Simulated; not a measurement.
# CH₄BCl₃Si (charge +1): single-point calculation

- system: CH₄BCl₃Si, charge +1, multiplicity 2
- method: UKS PBE0-DH/def2-TZVPP

Some settings of this run were made unusual or wrong on purpose. The geometry comes from this level: PBE0-D4/def2-TZVP.

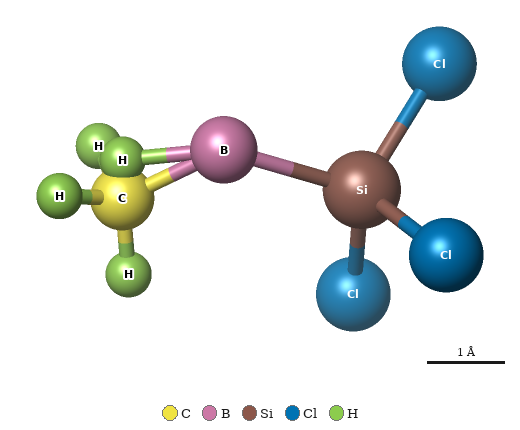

The input geometry (ball-and-stick view, seen on its broad side).

The input:
```yaml
crystal:
  periodic: [false, false, false]
  atoms:
    - {symbol: C, position_ang: [0.373588, -1.400782, 0.731246]}
    - {symbol: B, position_ang: [0.726278, 0.020986, 0.250752]}
    - {symbol: Si, position_ang: [-0.557518, 1.174993, -0.777943]}
    - {symbol: Cl, position_ang: [-2.404610, 0.323660, -1.023971]}
    - {symbol: Cl, position_ang: [0.227657, 1.507343, -2.641223]}
    - {symbol: Cl, position_ang: [-0.831791, 2.979270, 0.148674]}
    - {symbol: H, position_ang: [-0.042560, -1.216724, 1.739932]}
    - {symbol: H, position_ang: [-0.416119, -1.908929, 0.175761]}
    - {symbol: H, position_ang: [1.230696, -2.059640, 0.881136]}
    - {symbol: H, position_ang: [0.673588, -1.100782, 1.031246]}
basis:
  gaussian: {orbitals: def2-TZVPP}
total_charge: 1
magnetization: {spin_polarized: true, initial_magnetization: 1}
hamiltonian: {xc: {name: PBE0-DH}}
```

Run on 4 threads of AMD EPYC, 23 GiB of memory available, shared host.

Run as:
```bash
dft run in.yaml --threads 4 --pin off --events-out ev --progress --plain --max-ram 10444MiB
```

What the program printed:
```
Functional definition: PBE0-DH
  name "PBE0-DH"
  cite "Brémond & Adamo, J. Chem. Phys. 135, 024106 (2011) doi:10.1063/1.3604569"
  cite "Perdew, Burke & Ernzerhof, Phys. Rev. Lett. 77, 3865 (1996) doi:10.1103/PhysRevLett.77.3865"
  parameter a = 1/2
  parameter c = 1/8
  exchange = (1 - a)*pbe_x + a*exact_x
  correlation = (1 - c)*pbe_c + c*(mp2_os + mp2_ss)
1670 factors; integrals over basis functions are off by at most 8.6e-4 eV
mean field evaluation 1: about -47160.4742 eV, gradient 5.0e1 eV
mean field evaluation 2: about -47160.7365 eV, gradient 5.0e1 eV
mean field evaluation 4: about -47170.5980 eV, gradient 3.0e0 eV
mean field evaluation 8: about -47170.6891 eV, gradient 6.0e-1 eV
mean field evaluation 16: about -47170.6959 eV, gradient 1.1e-2 eV
mean field evaluation 32: about -47170.5710 eV, gradient 1.9e0 eV
mean field -47170.69591786 eV, -1733.4911015353 hartree, gradient 7.2e-6 eV, S^2 0.753829; 2 other end points of the search recorded, 0 dependent functions left out
22 core orbitals not correlated: weight in the atoms' cores, before any rotation towards them, 1.000 or more for the frozen orbitals, at most 0.000 for the correlated occupied ones
reference -47170.69594161 eV, -1733.4911024082 hartree; 18, 17 occupied and 246, 247 virtual orbitals, 1670 factors
second order -31.48108295 eV of doubles, -0.00000000 eV of singles
Total energy: -47174.63107698 eV, -1733.6357159657 hartree
```

Outcome:

```csv
quantity,value
outcome,converged
total energy,−47174.6311 eV
mean-field energy,−47170.6959 eV
⟨S²⟩,0.754
SCF solution under orbital rotations,stable
wall time,15 s (CPU time 56 s)
peak memory,1.1 GiB
```

This input holds a deliberate fault: two atoms are placed far too close. The program still converged, but the numbers can't be taken as results for the intended system.
